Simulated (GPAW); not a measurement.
# Core-hole calculation of the O K edge in MnH2O2 (Cm), part 2 of 4

Wanted: the O K-edge spectrum of MnH2O2 (Cm), site by site, with its photon-energy scale.

GPAW 26.7.0; X-ray absorption from dipole matrix elements to empty bands, plane-wave PAW LDA+U.

So far. Step 2 (The field without a hole): The mesh shows a gap of 1.76 eV, so the hole is first treated in a charged cell, without the excited electron. Step 3 (Spectrum without a core hole, O atom 3): Main maxima below 24 eV (height): 3.3 eV (1.25), 7.2 eV (2.33), 10.1 eV (1.36), 13.3 eV (0.82) and 21.6 eV (1.04). A K edge sees empty p states; the first features are O p mixed into the empty d states of the Mn neighbours, and the broad ones above probably into the cations' higher empty bands.

## 4. Spectrum without a core hole, O atom 5

Without a hole the spectrum is the empty density of states of the right symmetry on the absorber, weighted by matrix elements. It needs only the small cell and serves as the baseline. The data set with a hole of occupation 0 only carries the core orbital.

The absorber has 1 H at 0.97 Å and 3 Mn at 2.19 Å (distorted tetrahedral, site symmetry m).

Contents of xas.py:

```python
import numpy as np
from ase import Atoms
from ase.parallel import parprint, paropen
from gpaw import GPAW, PW, FermiDirac, Mixer, MixerDif, setup_paths
from gpaw.test import gen
setup_paths.insert(0, '.')
gen('O', name='nch1s', xcname='LDA', corehole=(1, 0, 0), write_xml=True)
from gpaw.mpi import world
world.barrier()

atoms = Atoms('Mn2O4H4',
    cell=[[5.7411129, 0, 0],
     [2.86188886, 1.65858663, 4.62648823],
     [2.86188886, -1.65858663, 4.62648823]],
    scaled_positions=[[0.90176919, 0.01112863, 0.01112863],
     [0.40176919, 0.51112863, 0.51112863],
     [0.85028912, 0.39511698, 0.39511698],
     [0.35028911, 0.89511699, 0.89511699],
     [0.45232279, 0.12693594, 0.12693594],
     [0.95232279, 0.62693595, 0.62693595],
     [0.95377122, 0.29056627, 0.29056627],
     [0.45377122, 0.79056627, 0.79056627],
     [0.3472355, 0.23145017, 0.23145017],
     [0.8472355, 0.73145017, 0.73145017]],
    magmoms=[4.0, -4.0, 0.0, 0.0, 0.0, 0.0, 0.0, 0.0, 0.0, 0.0],
    pbc=True)
atoms.calc = calc = GPAW(legacy_gpaw=True, mode=PW(500), xc='LDA', setups={'Mn': ':d,3.9', 4: 'nch1s'},
    kpts={'size': (3, 5, 5), 'gamma': True}, occupations=FermiDirac(0.02),
    charge=0, mixer=MixerDif(0.05, 8, 50), maxiter=150,
    convergence={'density': 0.0001}, txt='scf.txt')
energy = atoms.get_potential_energy() + calc.get_reference_energy()
ef = calc.get_fermi_level()
out = dict(energy=energy, fermi=ef, forces=atoms.get_forces().tolist(), magmoms=atoms.get_magnetic_moments().tolist())
parprint(f'all-electron energy {energy:.4f} eV, Fermi level {ef:.4f} eV')
ev = np.array([[calc.get_eigenvalues(k, s) for k in range(len(calc.get_ibz_k_points()))] for s in range(calc.get_number_of_spins())])
out['homo'], out['lumo'], out['counts'] = ev[ev < ef].max(), ev[ev > ef].min(), sorted(set((ev < ef).sum((0, 2)).tolist()))
out['filled'] = (ev[:, 0] < ef).sum(1).tolist()

from ase.units import Ha
from gpaw.xas import dipole_matrix_elements
nb = int(calc.get_number_of_electrons() / 2) + 66
top, nb = nb, nb + 8 + nb // 12
nscf = calc.fixed_density(kpts={'size': (3, 5, 5), 'gamma': True}, nbands=nb,
    convergence={'bands': top, 'eigenstates': 1e-5}, maxiter=60, txt='nscf.txt')
cell = atoms.cell.array
ops = [cell.T @ U.T @ np.linalg.inv(cell.T) for U in nscf.wfs.kd.symmetry.op_scc]
filled = [29, 29]  # bands filled in the ground state, by spin
E = np.arange(-25, 34, 0.1)
fwhm = np.interp(E, [4, 25], [0.9, 3.5])
Y, X, zero, highest = 0, 0, 1e9, 1e9
for spin in range(nscf.get_number_of_spins()):
    wfs = nscf.wfs
    A = dipole_matrix_elements(wfs.setups[4])
    eps = np.zeros((wfs.kd.nibzkpts, nb))
    d = np.zeros((3, A.shape[1], wfs.kd.nibzkpts, nb), complex)
    for kpt in wfs.kpt_u:
        if kpt.s == spin and 4 in kpt.P_ani:
            eps[kpt.k] = kpt.eps_n * Ha
            d[:, :, kpt.k] = (kpt.weight * wfs.nspins / 2) ** 0.5 * np.inner(A, kpt.P_ani[4])
    world.sum(eps)
    world.sum(d)
    T = np.einsum('amkn,bmkn->abkn', d, d.conj()).real
    T = sum(np.einsum('ai,ijkn,bj->abkn', R, T, R) for R in ops) / len(ops)
    empty = np.ones_like(eps, bool) & (np.arange(nb) >= filled[spin])
    zero, highest = min(zero, eps[empty].min()), min(highest, eps[:, top - 1].min())
    lines = [(eps, T, empty)] if spin == 0 else lines + [(eps, T, empty)]
for eps, T, empty in lines:
    f = np.einsum('aakn->akn', T).reshape(3, -1)
    x = eps.ravel() - zero
    w = np.interp(x, E, fwhm) / 2.35482
    g = np.exp(-0.5 * ((E[:, None] - x) / w) ** 2) / (w * (2 * np.pi) ** 0.5)
    Y = Y + (f * empty.ravel()) @ g.T
    X = X + (f * ~empty.ravel()) @ g.T
out.update(E=E.round(2).tolist(), xas=Y.tolist(), xes=X.tolist(), zero=zero, valid=highest - zero, nk=len(eps), nb=nb)
for i in range(0, len(E), 10):
    parprint(f'{E[i]:7.2f}', *(f'{v:10.3e}' for v in Y[:, i]))
import json
with paropen('out.json', 'w') as f:
    json.dump(out, f)
```

Launch:

```
> OMP_NUM_THREADS=1 mpirun -n 4 gpaw python xas.py
```

Numbers of over 12 decimals in the logs are rounded to 6 here.

The program printed:

```text
Input parameters:
  convergence: {density: 0.0001}
  kpts: {gamma: True,
         size: (3, 5, 5)}
  maxiter: 150
  mixer: {backend: pulay,
          beta: 0.05,
          method: difference,
          nmaxold: 8,
          weight: 50}
  mode: {ecut: 500.0,
         name: pw}
  occupations: {fixmagmom: False,
                name: fermi-dirac,
                width: 0.02}
  setups: {4: nch1s,
           Mn: :d,3.9}

[...]
2s:      -0.872866    -0.873954
2p:      -0.337925    -0.341740
*d:                    0.050276
*f:                    0.077289
-------------------------------
all-electron energy -71138.0812 eV, Fermi level 4.2922 eV
 -25.00 4.792e-252 1.234e-251 3.284e-252
 -24.00 2.702e-242 6.893e-242 1.804e-242
 -23.00 9.729e-233 2.452e-232 6.313e-233
 -22.00 2.239e-223 5.552e-223 1.407e-223
[...]
32.00  1.140e-04  1.193e-04  1.423e-04
  33.00  1.182e-04  1.234e-04  1.618e-04
[key lines of the parts left out:]
Converged after 18 iterations.
Dipole moment: (15.776255, -0.000000, 1.038646) |e|*Ang
Free energy:    -66.989124
Fermi level: 4.29218
```

It took 92 s on 4 MPI ranks of Arm Neoverse V2, shared host; peak memory 0.47 GiB; 6.1 min of CPU time.

The O K spectrum, O atom 5, no core hole (energy from the lowest empty level; intensity scaled to a mean of 1 over the first 20 eV; polarised curves are means over the symmetry-equivalent atoms):

| E (eV) | isotropic | ε ∥ x | ε ∥ y | ε ∥ z |
| --- | --- | --- | --- | --- |
| -2.0 | 0.00 | 0.00 | 0.00 | 0.00 |
| -0.5 | 0.00 | 0.00 | 0.00 | 0.00 |
| 1.0 | 0.12 | 0.12 | 0.12 | 0.12 |
| 2.5 | 0.66 | 0.72 | 0.61 | 0.63 |
| 4.0 | 0.97 | 0.94 | 1.05 | 0.91 |
| 5.5 | 1.65 | 1.60 | 1.63 | 1.71 |
| 7.0 | 2.31 | 2.02 | 1.96 | 2.95 |
| 8.5 | 1.67 | 1.26 | 1.32 | 2.42 |
| 10.0 | 1.35 | 0.97 | 0.92 | 2.16 |
| 11.5 | 0.90 | 0.74 | 0.75 | 1.21 |
| 13.0 | 0.81 | 1.05 | 1.03 | 0.36 |
| 14.5 | 0.63 | 0.79 | 0.81 | 0.29 |
| 16.0 | 0.45 | 0.42 | 0.42 | 0.50 |
| 17.5 | 0.60 | 0.46 | 0.46 | 0.87 |
| 19.0 | 0.79 | 0.48 | 0.50 | 1.40 |
| 20.5 | 0.98 | 0.64 | 0.65 | 1.66 |
| 22.0 | 1.03 | 0.86 | 0.85 | 1.39 |
| 23.5 | 0.94 | 1.01 | 1.01 | 0.80 |
| 25.0 | 0.88 | 1.07 | 1.07 | 0.50 |
| 26.5 | 0.88 | 1.05 | 1.04 | 0.54 |
| 28.0 | 0.80 | 0.90 | 0.88 | 0.62 |
| 29.5 | 0.67 | 0.70 | 0.68 | 0.62 |
| 31.0 | 0.67 | 0.64 | 0.65 | 0.70 |

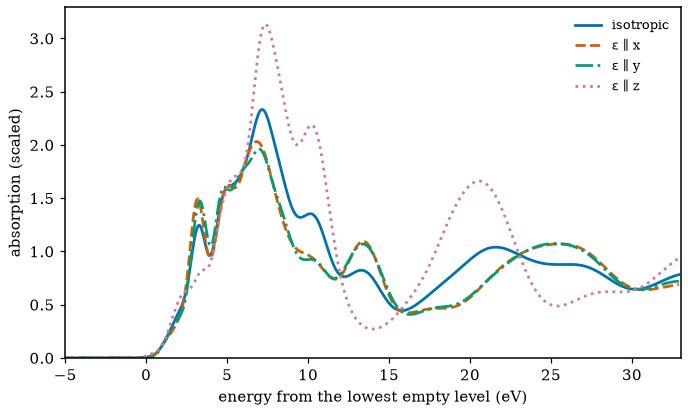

The O K edge, O atom 5, no core hole: main maxima at 3.3, 7.2 and 10.1 eV.

Main maxima below 24 eV (height): 3.3 eV (1.25), 7.2 eV (2.33), 10.1 eV (1.35), 13.3 eV (0.82) and 21.6 eV (1.04). 

The same matrix elements for filled bands give the O K emission of O atom 5 (ground-state approximation; energy from the lowest empty level, largest value 1):

| E (eV) | emission |
| --- | --- |
| -24.0 | 0.00 |
| -22.5 | 0.00 |
| -21.0 | 0.03 |
| -19.5 | 0.00 |
| -18.0 | 0.00 |
| -16.5 | 0.00 |
| -15.0 | 0.00 |
| -13.5 | 0.00 |
| -12.0 | 0.00 |
| -10.5 | 0.03 |
| -9.0 | 0.59 |
| -7.5 | 0.14 |
| -6.0 | 0.79 |
| -4.5 | 0.69 |
| -3.0 | 0.14 |
| -1.5 | 0.08 |
| 0.0 | 0.00 |
| 1.5 | 0.00 |
| 3.0 | 0.00 |

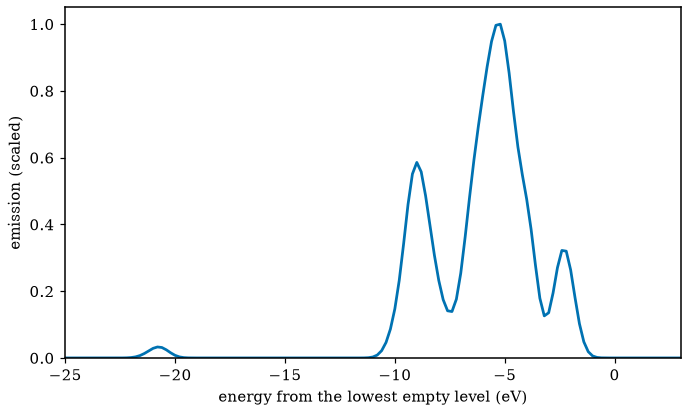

X-ray emission from the filled bands.

Emission maxima: -9.0 eV (0.59), -5.2 eV (1.00) and -2.4 eV (0.32).

## 5. Supercell without a hole, the energy reference

The photon energy needs a difference of total energies, so the cell and mesh of the coming hole run are first run without a hole.

Contents of scf.py:

```python
import numpy as np
from ase import Atoms
from ase.parallel import parprint, paropen
from gpaw import GPAW, PW, FermiDirac, Mixer, MixerDif, setup_paths
from gpaw.test import gen
setup_paths.insert(0, '.')
gen('O', name='nch1s', xcname='LDA', corehole=(1, 0, 0), write_xml=True)
from gpaw.mpi import world
world.barrier()

atoms = Atoms('Mn4O8H8',
    cell=[[-2.86188886, -1.65858663, -4.62648823],
     [-2.87922404, 1.65858663, 4.62648823],
     [0, 6.63434651, 0]],
    scaled_positions=[[0.07597355, 0.09823081, 0.99443569],
     [0.07597355, 0.09823081, 0.49443569],
     [0.57597355, 0.59823081, 0.74443569],
     [0.57597355, 0.59823081, 0.24443569],
     [0.35947691, 0.14971088, 0.80244151],
     [0.35947691, 0.14971088, 0.30244151],
     [0.85947692, 0.64971088, 0.55244151],
     [0.85947692, 0.64971088, 0.05244151],
     [0.29380533, 0.54767721, 0.93653203],
     [0.29380533, 0.54767721, 0.43653203],
     [0.79380533, 0.04767721, 0.68653203],
     [0.79380533, 0.04767721, 0.18653203],
     [0.46509624, 0.04622878, 0.85471686],
     [0.46509624, 0.04622878, 0.35471686],
     [0.96509624, 0.54622878, 0.60471686],
     [0.96509624, 0.54622878, 0.10471687],
     [0.18986416, 0.6527645, 0.88427491],
     [0.18986416, 0.6527645, 0.38427491],
     [0.68986416, 0.1527645, 0.63427491],
     [0.68986416, 0.1527645, 0.13427491]],
    magmoms=[4.0, 4.0, -4.0, -4.0, 0.0, 0.0, 0.0, 0.0, 0.0, 0.0, 0.0, 0.0, 0.0, 0.0, 0.0, 0.0, 0.0, 0.0, 0.0, 0.0],
    pbc=True)
atoms.calc = calc = GPAW(legacy_gpaw=True, mode=PW(500), xc='LDA', setups={'Mn': ':d,3.9', 4: 'nch1s'},
    kpts={'size': (3, 3, 2), 'gamma': True}, occupations=FermiDirac(0.02),
    charge=0, mixer=MixerDif(0.05, 8, 50), maxiter=150,
    convergence={'density': 0.0001}, txt='scf.txt')
energy = atoms.get_potential_energy() + calc.get_reference_energy()
ef = calc.get_fermi_level()
out = dict(energy=energy, fermi=ef, forces=atoms.get_forces().tolist(), magmoms=atoms.get_magnetic_moments().tolist())
parprint(f'all-electron energy {energy:.4f} eV, Fermi level {ef:.4f} eV')
ev = np.array([[calc.get_eigenvalues(k, s) for k in range(len(calc.get_ibz_k_points()))] for s in range(calc.get_number_of_spins())])
out['homo'], out['lumo'], out['counts'] = ev[ev < ef].max(), ev[ev > ef].min(), sorted(set((ev < ef).sum((0, 2)).tolist()))
out['filled'] = (ev[:, 0] < ef).sum(1).tolist()
import json
with paropen('out.json', 'w') as f:
    json.dump(out, f)
```

Launch:

```
> OMP_NUM_THREADS=1 mpirun -n 4 gpaw python scf.py
```

The program printed:

```text
Input parameters:
  convergence: {density: 0.0001}
  kpts: {gamma: True,
         size: (3, 3, 2)}
  maxiter: 150
  mixer: {backend: pulay,
          beta: 0.05,
          method: difference,
          nmaxold: 8,
          weight: 50}
  mode: {ecut: 500.0,
         name: pw}
  occupations: {fixmagmom: False,
                name: fermi-dirac,
                width: 0.02}
  setups: {4: nch1s,
           Mn: :d,3.9}

[...]
2s(2) :    -0.872866     1.079797
*s    :     0.127134
2p(4) :    -0.337925     0.876472
*p    :     0.662075
*d    :     0.000000
--------------------------------

Diagonalizing with gridspacing h=0.050

state   all-electron     PAW
-------------------------------
2s:      -0.872866    -0.873954
2p:      -0.337925    -0.341740
*d:                    0.050276
*f:                    0.077289
-------------------------------
all-electron energy -142276.1529 eV, Fermi level 4.1335 eV
[key lines of the parts left out:]
Converged after 19 iterations.
Dipole moment: (18.046424, -7.826766, -19.754386) |e|*Ang
Free energy:   -133.968761
Fermi level: 4.13345
```

Run time: 60 s. Hardware: 4 MPI ranks; peak memory 0.33 GiB; 4 min of CPU time.

Reference energy: -142276.153 eV with the cores included.

(Continued in part 3 of 4.)

[Banner, clock and machine lines of the logs are left out without a mark of their own.]

[Logs are printed without paths, hosts, clocks, repeated set-up lines and the standing remarks that a program may print on its own settings, such as how far it seeks lower states.]

[Hosts, paths, dates, database ids (printed as entryN), source tags and the programs' standing remarks are cut or masked in the printed files.]

[Lists of maxima count a maximum above −3 eV only where it reaches 4 % of the highest in the window and stands out from its surroundings by 2 % of it (1.5 % where it reaches 55 %); shoulders and weaker maxima are passed over, and of the rest the first, up to two pre-edge ones and the few strongest are named.]
